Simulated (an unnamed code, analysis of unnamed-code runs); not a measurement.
# The substitutional impurity Ag_Sr in SrO (Fm-3m) at charge 0, part 2 of 2

How does the lattice of SrO (Fm-3m) respond to Ag_Sr at charge 0, and which states lie at the filling edge? The model is a cell of 64 host atoms with 1 Sr taken out and 1 Ag put in.

unnamed code; plane-wave PAW DFT, PBE; relaxation and single points of a defect supercell.

So far: The structure; Relaxation, PBE.

### 3. Levels and charges at this geometry

Level of this step: plane-wave PAW DFT, PBE; single point of a neutral defect supercell on the structure relaxed with PBE (unnamed code).

The relaxed structure is kept and the sampling changed to a 2×2×2 shifted mesh. This run also reports how far each state near the gap is spread, and the spin density at the nuclei.

The sampling is now a 2×2×2 shifted mesh.

Contents of q0_M1.point/input.yaml:

```yaml
crystal:
  checkpoint: "../q0_M1.relax_smeared.run"
  host: checkpoint
basis:
  ecutwfc: 420
  xc_grid: 2
hamiltonian:
  xc: pbe
kpoints:
  mp_grid: { grid: [2, 2, 2], shift: [0.5, 0.5, 0.5] }
magnetization:
  spin_polarized: true
  initial_magnetization: 1
  spin_locking: { lock_magnetization: hard }
scf:
  occupations: { method: fermi_dirac, width: 0.01 }
  max_iter: 60
output:
  forces: true
  eigenvalues: true
  charged_corrections:
    epsilon: 3.79
    static_epsilon: 20.96
    defect_position: [0.5, 0.5, 0.5]
  eigenstates: { localisation: true }
  populations: true
  efg: {}
  band_densities: [{ bands: [v1, v1] }, { bands: [c1, c1] }]
  write_density: true
  write_potential: true
  volumetric_format: npy
  elf: true
checkpoint:
  read: "../q0_M1.relax_smeared.run"
  write: "../q0_M1.point.run"
  compress: false
  write_wavefunctions: false
  write_every: 100000
```

Run with:

```
> dft run input.yaml --threads 4 --pin off --max-ram 14131MiB --backend cpu --events-out ev --progress --plain --runs-dir out
```

Numbers of over 12 decimals in the logs are rounded to 6 here.

What it wrote:

```text
[...]
crystal.checkpoint: the structure is that of <dir>, a `relax` run, at its step 7: its result, under pbe at a charge of 0 e; 64 atoms read, 0 with a starting moment; crystal.structure_sha256 for this input is
Sr, Ag: output.efg is read without spin–orbit coupling, which moves field gradients at and beside such atoms by some per cent and up to a factor of two; PAW files take it under magnetization.noncollinear and magnetization.spin_orbit
[...]
Crystal: 64 atoms, lattice volume = 1121.441 Å³
Basis set: ecut = 420 eV, 21975 PW (Γ), exchange–correlation on 144×144×144 points (8 copies of the dense FFT grid, shifted against one another)
Bands: 325, of which v1, the nominal top of the filled ones, is band 261 counted from 1 (260 counted from 0)
Symmetry: 1 space group operations
[...]
k-points: 4 of 8 (time reversal used)
[...]
Stability of the state it starts from, as read at its close in the collinear treatment: not read negative (Ritz values of 1 − χ₀K, real part plus size of imaginary part, from 1.1 to 1.2, by its mixing steps under no symmetry); [...]
Starting moments: Σ|m| = 1 μB on 64 of 64 sites; this step starts from the density that it was given
[...]
iter 1 solved again at ethr=2.84e-4 eV; its pass at ethr=3.10e-3 eV (dr2=1.48e0 eV) is discarded
[...]
SCF iter  21: F=-135708.367276 eV  HF=-135708.367276 eV  |F-HF|=4.47e-8  |Δ(HF+E_count)|=   1.31e-9  Δρ=1.38e-6 (↑7.26e-7 ↓1.38e-6)  dr2=5.47e-8  dr2_m=2.73e-9  M=1.000 μB ∫|m|=1.159 μB  ethr=1.92e-11  ⟨swp⟩=20.0  Hψ=23713  notcnv=0
SCF 1 converged in 21 iterations: F = -135708.367276 eV  dr2 = 5.47e-8
[...]
SCF converged after 21 iterations
[...]
Magnetization: 1.0000 μB (261.0000 up, 260.0000 down)
Absolute magnetization: 1.1587 μB (∫|ρ↑−ρ↓|, with the PAW one-centre terms)
[...]
Per-site moments (μB) at R_I (Å): [(0.000262839, 1.067731), (-0.00024897, 1.065805), (-0.00024848, 1.065813), [... 61 left out ...]
Free energy (F): -135708.367276 eV
[...]
Internal energy: -135708.351384 eV  (E = F + TS)
E sigma→0 (E₀):  -135708.359330 eV
Entropy (-TS):   -0.015892 eV (-0.248 meV/atom)
Fermi energy:    7.503282 (↑ 9.049842, ↓ 7.503282) eV
[...]
--- Forces (eV/Å), atoms counted from 1 ---
  atom   1  Sr     0.00047983     0.00012147     0.00125709
  atom   2  Sr    -0.00317946    -0.08342217    -0.08357628
  [... 9 atoms left out ...]
  atom  12  Sr    -0.27293503    -0.27534244     0.00360648
  [... 6 atoms left out ...]
  atom  19  Sr    -0.27464202    -0.00021313    -0.27398558
  [... 11 atoms left out ...]
  atom  31  O      0.34697899     0.00240225     0.00082083
  [... 2 atoms left out ...]
  atom  34  Sr     0.00297613    -0.27616147    -0.27324091
  [... 11 atoms left out ...]
  atom  46  O     -0.00077896     0.34490023     0.00161633
  [... 6 atoms left out ...]
  atom  53  O     -0.00575569     0.00121460     0.34696658
  [... 3 atoms left out ...]
  atom  57  Ag    -0.00883092    -0.01139054    -0.01073524
  [... 3 atoms left out ...]
  atom  61  O      0.00027474     0.00678380    -0.34301279
  atom  62  O      0.00172484    -0.34346054     0.00688444
  atom  63  O     -0.34055874     0.00542116     0.00629310
  [... 1 atom left out ...]
  max |Σ_I F_I| component: 3.92e-5 eV/Å
--- PAW observables at the nuclei: V_zz in 10²¹ V/m², potentials from the cell's mean, atoms counted from 1 ---
  [... 22 lines on atoms farther from the defect left out ...]
  atom  12  Sr V_zz =    +0.994049   η = 0.3932   by run symmetry: allowed
            electrostatic potential = -5510.945902 V   contact ρ = 401066.646054 e/Å³   contact ρ_s (e/Å³): all electrons -0.047281, valence -0.046987
  [... 12 lines on atoms farther from the defect left out ...]
  atom  19  Sr V_zz =    +0.998067   η = 0.3965   by run symmetry: allowed
[...]
atom  31  O  V_zz =    +5.196099   η = 0.0007   by run symmetry: allowed
[...]
atom  34  Sr V_zz =    +0.981322   η = 0.4160   by run symmetry: allowed
[...]
atom  46  O  V_zz =    +5.212328   η = 0.0006   by run symmetry: allowed
[...]
atom  53  O  V_zz =    +5.189669   η = 0.0005   by run symmetry: allowed
[...]
atom  57  Ag V_zz =    +0.179495   η = 0.1014   by run symmetry: allowed
[...]
atom  61  O  V_zz =    +5.789696   η = 0.0003   by run symmetry: allowed
[...]
atom  62  O  V_zz =    +5.784775   η = 0.0005   by run symmetry: allowed
[...]
atom  63  O  V_zz =    +5.814385   η = 0.0002   by run symmetry: allowed
[...]
--- Band table (eV; the first three rows and the last of 8) ---
[...]
[... further k-points left out ...]
--- Löwdin populations: 64 sites ---
  site symbol       q [e]    m [muB]
     0     Sr      8.3522    -0.0007
     1     Sr      8.3536    -0.0005
  [... 9 atoms left out ...]
    11     Sr      8.3525    -0.0013
  [... 6 atoms left out ...]
    18     Sr      8.3526    -0.0013
  [... 11 atoms left out ...]
    30      O      7.2607     0.0956
  [... 2 atoms left out ...]
    33     Sr      8.3525    -0.0013
  [... 11 atoms left out ...]
    45      O      7.2604     0.0958
  [... 6 atoms left out ...]
    52      O      7.2608     0.0955
  [... 3 atoms left out ...]
    56     Ag     18.4659     0.0892
  [... 3 atoms left out ...]
    60      O      7.2528     0.0961
    61      O      7.2529     0.0963
    62      O      7.2524     0.0968
  [... 1 atom left out ...]
  spilling = 0.018187 (of n_electrons = 521.000000)
--- Band densities, each state counted as filled ---
  window                                       electrons  max residual (eV)  cut levels
  bands: [v1, v1]                    1.000000 + 1.000000             8.4e-9           8
  bands: [c1, c1]                    1.000000 + 1.000000             8.8e-5           0
```

Elapsed: 5.3 min, on 4 threads of Arm Neoverse V2, shared host; peak memory 6.7 GiB; 19 min of CPU time.

In the SCF lines HF is the Harris–Foulkes energy and dr2 the Hartree energy of the density residual, in eV; the loop may stop once dr2 is under the threshold and the program's other checks hold. Hψ counts applications of the Hamiltonian.

Under PBE at a 2×2×2 shifted mesh the largest force component on this structure is 0.35 eV/Å, so it isn't at rest in these settings.

States next to the filling edge at the first k-point, on the run's own zero (eigenstates.tsv). The participation number counts the atoms that a state is spread over, of 64; bands count from 0.

```csv
spin,band,energy (eV),occupation,participation,largest share on,share
down,255,7.375,1.00,26.2,O8,0.06
down,256,7.415,1.00,20.5,O5,0.07
down,257,7.465,0.98,19.7,O5,0.11
down,258,7.465,0.98,19.6,O7,0.10
down,259,7.503,0.52,12.7,O53,0.14
down,260,7.503,0.52,12.7,O63,0.15
down,261,10.725,0.00,6.2,Ag57,0.36
down,262,11.518,0.00,58.9,Sr19,0.02
down,263,11.532,0.00,58.2,Sr49,0.02
down,264,11.532,0.00,58.2,Sr60,0.02
down,265,11.993,0.00,56.5,Sr28,0.03
up,255,7.324,1.00,27.9,O56,0.05
up,256,7.360,1.00,26.0,O8,0.06
up,257,7.360,1.00,26.0,O8,0.06
up,258,7.393,1.00,20.4,O5,0.07
up,259,7.450,1.00,17.7,O6,0.10
up,260,7.450,1.00,17.7,O7,0.12
up,261,10.643,0.00,5.9,Ag57,0.37
up,262,11.517,0.00,58.9,Sr19,0.02
up,263,11.533,0.00,58.2,Sr49,0.02
up,264,11.533,0.00,58.2,Sr60,0.02
up,265,11.992,0.00,56.7,Sr28,0.03
```

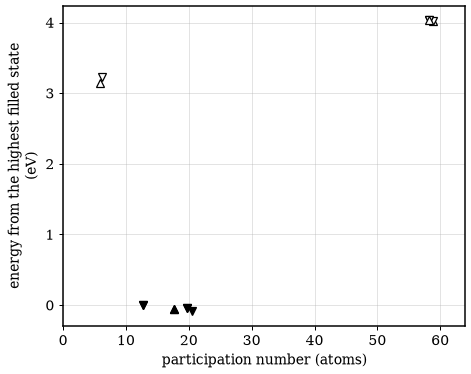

States next to the filling edge at the first k-point: energy against spread. Filled marks are occupied, open marks empty; triangles up and down are the spins.

Löwdin populations of the atoms near the centre, and their excess over far atoms of the same element, which can also hold differences between inequivalent host sites (the log counts sites from 0):

```
atom  distance from the centre (Å)  electrons  excess
Ag57                          0.09     18.466       -
 O62                          2.70      7.253  -0.075
 O63                          2.70      7.252  -0.075
 O61                          2.71      7.253  -0.075
 O53                          2.72      7.261  -0.067
 O31                          2.73      7.261  -0.067
 O46                          2.73      7.260  -0.067
Sr19                          3.59      8.353  -0.001
```

The largest moments in the atoms' spheres: Ag57 0.12, O63 0.09, O62 0.09, O46 0.09, O61 0.09, O31 0.09 μB.

Isotropic hyperfine couplings from the contact spin densities (Fermi contact term with core polarisation, no dipolar part), the largest:

```
atom  isotope  distance from the centre (Å)  contact spin density (e/Å³)  A (MHz)
Ag57    107Ag                          0.09                        -1.73     46.6
 O63      17O                          2.70                       0.0581     -5.2
 O62      17O                          2.70                       0.0577     -5.2
 O61      17O                          2.71                       0.0576     -5.2
 O31      17O                          2.73                       0.0571     -5.1
 O46      17O                          2.73                       0.0571     -5.1
 O53      17O                          2.72                       0.0569     -5.1
Sr59     87Sr                          3.62                      -0.0482      1.4
Sr60     87Sr                          3.61                      -0.0482      1.4
Sr58     87Sr                          3.62                      -0.0481      1.4
```

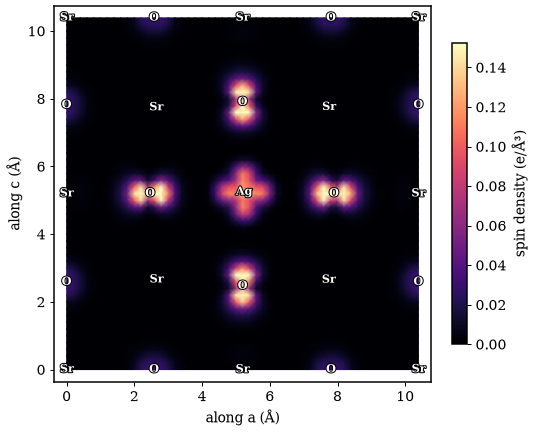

Spin density in the ac plane at fractional y = 0.500, through the centre, with atoms of Sr and O and Ag within 0.45 Å of it.

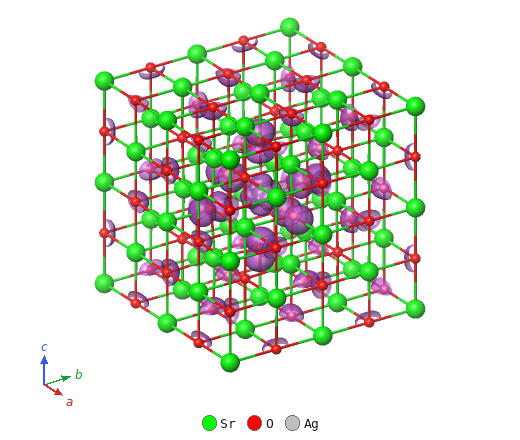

Surface of spin density = 0.0065 e/Å³, which holds about 70 % of the integral of its size.

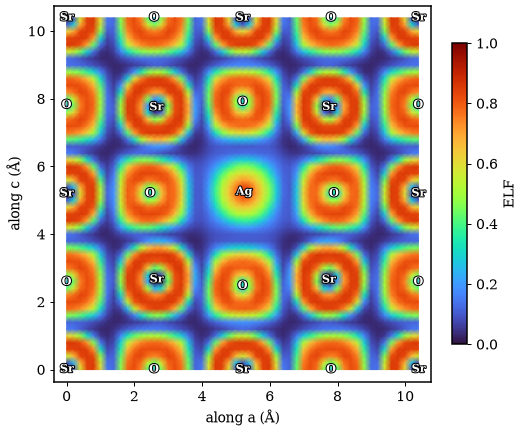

ELF in the ac plane at fractional y = 0.500, through the centre, with atoms of Sr and O and Ag within 0.45 Å of it. It is the smooth field of the valence electrons, not physical close to the nuclei.

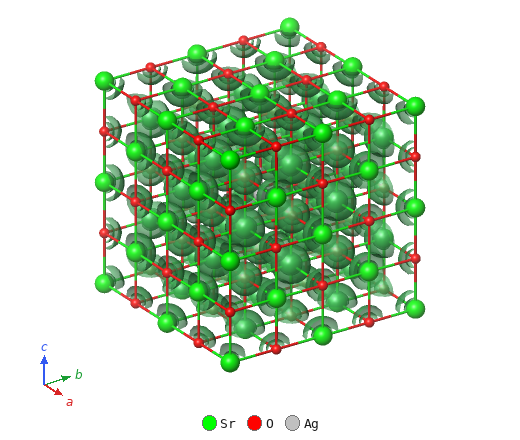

Surface of ELF = 0.79.

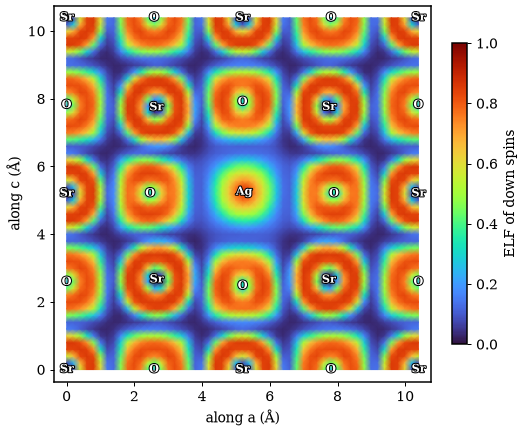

ELF of down spins in the ac plane at fractional y = 0.500, through the centre, with atoms of Sr and O and Ag within 0.45 Å of it. It is the smooth field of the valence electrons, not physical close to the nuclei.

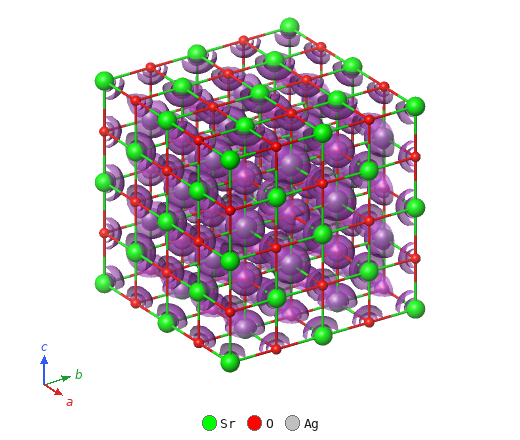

Surface of ELF of down spins = 0.79.

From the caveats of place-levels on the PBE run of this state at a 2×2×2 shifted mesh, each cut to its opening words:

- charge 0 (1 μB): its alignment with the host at atomic sites is doubtful: the mean over the far sites moves by -0.0875 eV from their farther parts to their nearer, more than [...]

### 4. Results

```yaml
charge: 0
total_moment: 1.00 μB, locked in the input
energy_gained_in_the_first_finished_relaxation_of_this_state_as_set_up: 0.63 eV, from the randomly displaced start
largest_displacement_from_the_ideal_sites: 0.13 Å
neighbours_of_ag57: O 2.65, O 2.65, O 2.65, O 2.78, O 2.78, O 2.78 Å
move_of_ag57_off_its_site: 0.08 Å
states_at_the_filling_edge: filled in part
largest_moment_in_an_atom_s_sphere: 0.12 μB on Ag57
```

In words: At charge 0 the cell relaxes by 0.63 eV from its start (a figure that depends in part on that start) in its first finished relaxation; after the last one (PBE) atoms stand up to 0.13 Å from the ideal sites. place-levels (PBE) holds charge 0 at 1 μB, and puts (0/−1) at 0.09 eV above the valence top, with a gap of 3.33 eV. The energy fell by 0.628 eV from the randomly displaced start; against the sites as typed, O31 ends farthest off, by 0.13 Å, once the mean shift is taken out. Under PBE at a 2×2×2 shifted mesh, some levels at the filling edge are filled in part, under a smearing of 0.01 eV. What this leaves open: PBE makes the gap too small and tends to spread out bound carriers; spin–orbit coupling, which can matter with heavy atoms, is left out; force components of up to 0.35 eV/Å remain in a run at the final settings.

[Logs are printed without paths, hosts, clocks, repeated set-up lines and the standing remarks that a program may print on its own settings, such as how far it seeks lower states.]

[Hosts, paths, dates, database ids (printed as entryN), source tags and the programs' standing remarks are cut or masked in the printed files.]

[A defect's name tells the site on which it was built; relaxed atoms can leave that site.]

[For some hosts the program warned that the k-mesh of the response run may be too coarse for force constants and the static dielectric constant; such warnings are not shown here.]
